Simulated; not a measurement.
**Geometry relaxation, with input and output: CH6OSi**

CH6OSi, computed with RKS PBE0-D4/def2-TZVP.

Figures and captions count atoms from 1; the log counts them from 0 in places.

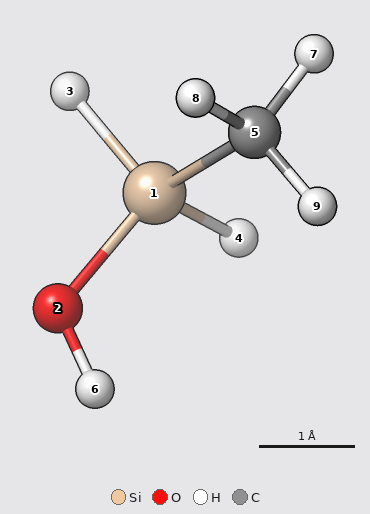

Fig. 1: The structure as given in the input (ball-and-stick view, seen at a tilt; atoms are numbered from 1 in the order of the input).

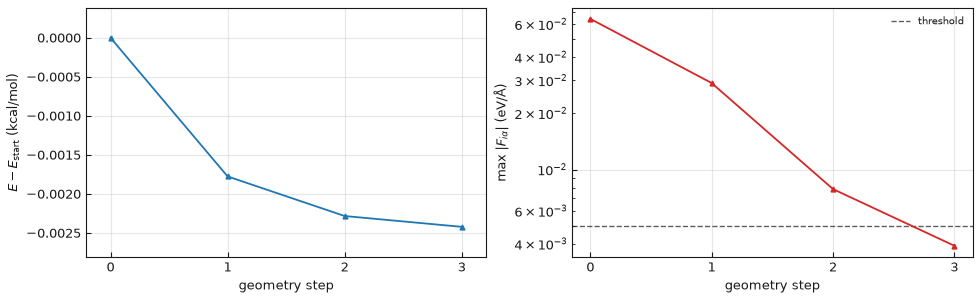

Fig. 2: Progress of the relaxation, step by step (the first geometry is step 0 here and step 1 in the log). H6 moves most after the best rigid fit: 0.005 Å. Largest moves by element: H 0.005 Å, Si 0.002 Å, O 0.002 Å, C 0.001 Å. After 3 geometry steps the energy has fallen by next to nothing (0.0 kcal/mol). Largest force component: 0.064 eV/Å at the start, 0.0039 eV/Å at the end. (Atoms are counted from 1 in the order of the input.)

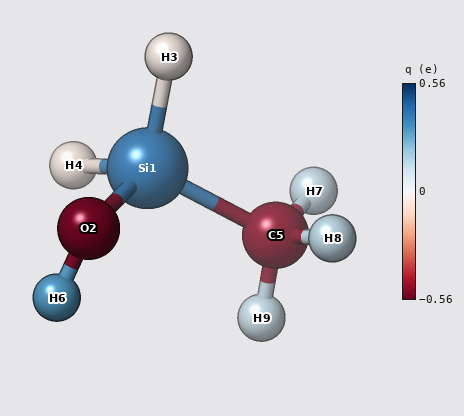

Fig. 3: Mulliken charges, as the colour of each atom (ball-and-stick view, seen at a tilt; atoms are numbered from 1 in the order of the input; Mulliken charges depend strongly on the basis). By element: Si +0.41, O −0.53, H −0.06 to +0.32 and C −0.50 e.

These pictures come from the run below.

Input
```yaml
crystal:
  periodic: [false, false, false]
  atoms:
    - {symbol: Si, position_ang: [-1.610799, 0.260852, 0.135768]}
    - {symbol: O, position_ang: [-0.821224, 1.625012, 0.634587]}
    - {symbol: H, position_ang: [-1.496666, 0.268974, -1.343042]}
    - {symbol: H, position_ang: [-3.051081, 0.332858, 0.519460]}
    - {symbol: C, position_ang: [-0.870563, -1.294531, 0.843748]}
    - {symbol: H, position_ang: [-0.927336, 1.889542, 1.548656]}
    - {symbol: H, position_ang: [-1.396254, -2.172531, 0.457203]}
    - {symbol: H, position_ang: [0.184221, -1.381542, 0.573597]}
    - {symbol: H, position_ang: [-0.948488, -1.313796, 1.934010]}
basis:
  gaussian: {orbitals: def2-TZVP}
hamiltonian: {xc: pbe0, dispersion: d4}
relax: {f_tol: 0.005, max_steps: 200}
```

Launch command:
```bash
dft run in.yaml --threads 8 --pin off --events-out ev --progress --plain --max-ram 19148MiB
```

What the program printed
```
Functional definition: PBE0
  name "PBE0"
  cite "Adamo & Barone, J. Chem. Phys. 110, 6158 (1999) doi:10.1063/1.478522"
  cite "Perdew, Burke & Ernzerhof, Phys. Rev. Lett. 77, 3865 (1996) doi:10.1103/PhysRevLett.77.3865"
  parent pbe
  parameter a = 0.25
  parameter kappa = 0.804
  parameter beta = 0.06672455060314922
  exchange = (1 - a)*pbe_x(kappa = kappa, mu = beta*pi^2/3) + a*exact_x
  correlation = pbe_c(beta = beta)
863 factors; their error is unknown
mean field evaluation 1: about -11047.2262 eV, gradient 6.7e1 eV
mean field evaluation 2: about -11039.9395 eV, gradient 8.9e1 eV
mean field evaluation 4: about -11055.4873 eV, gradient 4.0e0 eV
mean field evaluation 8: about -11055.5559 eV, gradient 3.7e-2 eV
mean field -11055.55586385 eV, -406.2841842715 hartree, gradient 1.1e-5 eV, S^2 0.000000; 0 other end points of the search recorded, 0 dependent functions left out
the calculation of the forces begins
reference -11055.55589259 eV, -406.2841853277 hartree; 17, 17 occupied and 118, 118 virtual orbitals, 863 factors
relax step   1: F+E_penalty+E_count = -11055.66516512 eV  Δ(F+E_penalty+E_count) = +0.000e0 eV  max|allowed force component| = 6.410e-2 eV/Å  Δτ_max = 0.0000 Å  (24 SCF iters, accepted)
these checks for a lower state are left out or cut short: starts, cluster_reference, orbital_swaps, neighbouring_geometries, increment
863 factors; their error is unknown
mean field evaluation 16: about -11055.5225 eV, gradient 2.9e-1 eV
mean field -11055.55593395 eV, -406.2841868477 hartree, gradient 9.6e-6 eV, S^2 0.000000; 0 other end points of the search recorded, 0 dependent functions left out
the calculation of the forces begins
reference -11055.55596269 eV, -406.2841879040 hartree; 17, 17 occupied and 118, 118 virtual orbitals, 863 factors
relax step   2: F+E_penalty+E_count = -11055.66524195 eV  Δ(F+E_penalty+E_count) = -7.682e-5 eV  max|allowed force component| = 2.905e-2 eV/Å  Δτ_max = 0.0022 Å  (22 SCF iters, accepted)
these checks for a lower state are left out or cut short: starts, cluster_reference, orbital_swaps, neighbouring_geometries, increment
863 factors; their error is unknown
mean field -11055.55595208 eV, -406.2841875138 hartree, gradient 9.0e-6 eV, S^2 0.000000; 0 other end points of the search recorded, 0 dependent functions left out
the calculation of the forces begins
reference -11055.55598082 eV, -406.2841885700 hartree; 17, 17 occupied and 118, 118 virtual orbitals, 863 factors
relax step   3: F+E_penalty+E_count = -11055.66526366 eV  Δ(F+E_penalty+E_count) = -2.171e-5 eV  max|allowed force component| = 7.860e-3 eV/Å  Δτ_max = 0.0014 Å  (21 SCF iters, accepted)
these checks for a lower state are left out or cut short: starts, cluster_reference, orbital_swaps, neighbouring_geometries, increment
863 factors; their error is unknown
mean field evaluation 32: about -11055.5560 eV, gradient 7.6e-6 eV
mean field -11055.55595776 eV, -406.2841877229 hartree, gradient 7.6e-6 eV, S^2 0.000000; 0 other end points of the search recorded, 0 dependent functions left out
the calculation of the forces begins
reference -11055.55598650 eV, -406.2841887790 hartree; 17, 17 occupied and 118, 118 virtual orbitals, 863 factors
relax step   4: F+E_penalty+E_count = -11055.66526969 eV  Δ(F+E_penalty+E_count) = -6.037e-6 eV  max|allowed force component| = 3.908e-3 eV/Å  Δτ_max = 0.0014 Å  (21 SCF iters, accepted)
863 factors; their error is unknown
mean field -11055.55595776 eV, -406.2841877229 hartree, gradient 1.1e-5 eV, S^2 0.000000; 1 other end points of the search recorded, 0 dependent functions left out
the calculation of the forces begins
reference -11055.55598650 eV, -406.2841887790 hartree; 17, 17 occupied and 118, 118 virtual orbitals, 863 factors
Total energy: -11055.66529843 eV, -406.2882059183 hartree
Atom 0 at    -1.612266     0.262718     0.136534 Å, force     0.000420    -0.003908    -0.003125 eV/Å
Atom 1 at    -0.821816     1.625167     0.633199 Å, force    -0.003146     0.000526     0.003546 eV/Å
Atom 2 at    -1.497054     0.268515    -1.342503 Å, force     0.000200     0.000068     0.000477 eV/Å
Atom 3 at    -3.052824     0.330249     0.519692 Å, force    -0.000312     0.000400     0.000113 eV/Å
Atom 4 at    -0.871079    -1.293458     0.843812 Å, force     0.001439     0.000140     0.000128 eV/Å
Atom 5 at    -0.922811     1.888893     1.548039 Å, force     0.003279     0.002034    -0.000897 eV/Å
Atom 6 at    -1.394530    -2.171737     0.454840 Å, force    -0.000542     0.000231    -0.000089 eV/Å
Atom 7 at     0.184651    -1.380564     0.576451 Å, force    -0.000609     0.000457    -0.000119 eV/Å
Atom 8 at    -0.950461    -1.314945     1.933923 Å, force    -0.000730     0.000051    -0.000035 eV/Å
Dipole moment:    -0.024868    -0.150595     0.320197 e Å
```

Trajectory as extended XYZ (Å, eV, eV/Å), 4 frames, from step=1 to step=4
```
9
Properties=species:S:1:pos:R:3:forces:R:3 step=1 energy=-11055.66517
Si   -1.6108    0.2609    0.1358   -0.0014   0.0641   0.0224
O    -0.8212    1.6250    0.6346   -0.0132  -0.0375  -0.0134
H    -1.4967    0.2690   -1.3430    0.0056  -0.0048  -0.0037
H    -3.0511    0.3329    0.5195   -0.0009  -0.0106  -0.0021
C    -0.8706   -1.2945    0.8437   -0.0078  -0.0014  -0.0009
H    -0.9273    1.8895    1.5487    0.0024   0.0000  -0.0025
H    -1.3963   -2.1725    0.4572    0.0047  -0.0018  -0.0015
H     0.1842   -1.3815    0.5736    0.0065  -0.0081   0.0035
H    -0.9485   -1.3138    1.9340    0.0041   0.0002  -0.0017
9
Properties=species:S:1:pos:R:3:forces:R:3 step=2 energy=-11055.66524
Si   -1.6121    0.2620    0.1366    0.0128   0.0291   0.0037
O    -0.8208    1.6250    0.6340   -0.0165  -0.0243  -0.0059
H    -1.4959    0.2680   -1.3422   -0.0017   0.0006  -0.0019
H    -3.0526    0.3313    0.5199    0.0012  -0.0023  -0.0010
C    -0.8710   -1.2939    0.8434   -0.0033  -0.0014   0.0040
H    -0.9254    1.8899    1.5481    0.0034   0.0022  -0.0003
H    -1.3954   -2.1722    0.4558    0.0006  -0.0005  -0.0006
H     0.1843   -1.3812    0.5746    0.0020  -0.0012   0.0005
H    -0.9493   -1.3142    1.9336    0.0015  -0.0022   0.0013
9
Properties=species:S:1:pos:R:3:forces:R:3 step=3 energy=-11055.66526
Si   -1.6121    0.2626    0.1366    0.0048   0.0040  -0.0017
O    -0.8212    1.6250    0.6335   -0.0079  -0.0060   0.0016
H    -1.4966    0.2685   -1.3424   -0.0006  -0.0001   0.0001
H    -3.0526    0.3306    0.5198   -0.0002   0.0004  -0.0002
C    -0.8711   -1.2936    0.8437    0.0008  -0.0007   0.0009
H    -0.9242    1.8893    1.5480    0.0038   0.0026  -0.0006
H    -1.3950   -2.1719    0.4553   -0.0006   0.0000  -0.0003
H     0.1844   -1.3809    0.5757    0.0004   0.0001  -0.0001
H    -0.9498   -1.3147    1.9338   -0.0006  -0.0003   0.0004
9
Properties=species:S:1:pos:R:3:forces:R:3 step=4 energy=-11055.66527
Si   -1.6123    0.2627    0.1365    0.0004  -0.0039  -0.0031
O    -0.8218    1.6252    0.6332   -0.0031   0.0005   0.0035
H    -1.4971    0.2685   -1.3425    0.0002   0.0001   0.0005
H    -3.0528    0.3302    0.5197   -0.0003   0.0004   0.0001
C    -0.8711   -1.2935    0.8438    0.0014   0.0001   0.0001
H    -0.9228    1.8889    1.5480    0.0033   0.0020  -0.0009
H    -1.3945   -2.1717    0.4548   -0.0005   0.0002  -0.0001
H     0.1847   -1.3806    0.5765   -0.0006   0.0005  -0.0001
H    -0.9505   -1.3149    1.9339   -0.0007   0.0001   0.0000
```

Key numbers

```csv
quantity,value
outcome,converged
total energy,−11055.6653 eV
mean-field energy,−11055.5560 eV
dispersion energy,−0.1093 eV
SCF solution under orbital rotations,stable
largest force (length of the vector) at the end,0.005 eV/Å
dipole moment,1.70 D
hardware,"8 threads of Arm Neoverse V1, 23 GiB of memory available, shared host"
wall time,3.4 s (CPU time 21 s)
peak memory,0.54 GiB
```
